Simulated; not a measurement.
# Which axis? Three views of K₂P₃

K₂P₃ in the orthorhombic space group Fmmm; a = 8.695 Å, b = 9.452 Å and c = 14.426 Å. Cell and atoms were relaxed with PBE.

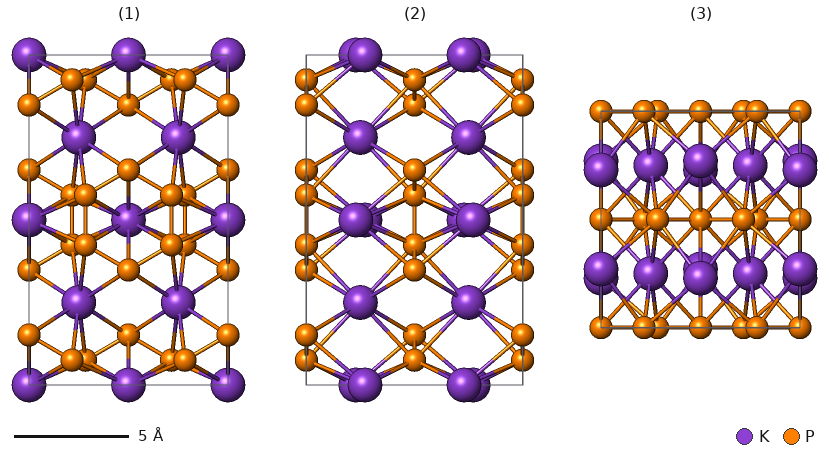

**Panel (1) looks down which axis?** Down b: its outline is spanned by a and c (8.70 by 14.43 Å), which the scale bar confirms.

**Panel (2) looks down which axis?** Down a: its outline is spanned by b and c (9.45 by 14.43 Å), which the scale bar confirms.

**Panel (3) looks down which axis?** Down c: its outline is spanned by a and b (8.70 by 9.45 Å), which the scale bar confirms.

Atoms that lie behind one another merge in such a view: the 68 balls drawn show at 40 places down a, 41 places down b and 37 places down c.

Whether K₂P₃ takes this structure at room conditions isn't tested here.

Measured cost: 28 s on 1 thread of AMD EPYC 9R45 (Zen 5), shared host (cell relaxation, PBE, K2P3, 10 atoms, k-mesh 5×5×5, cutoff 420 eV).
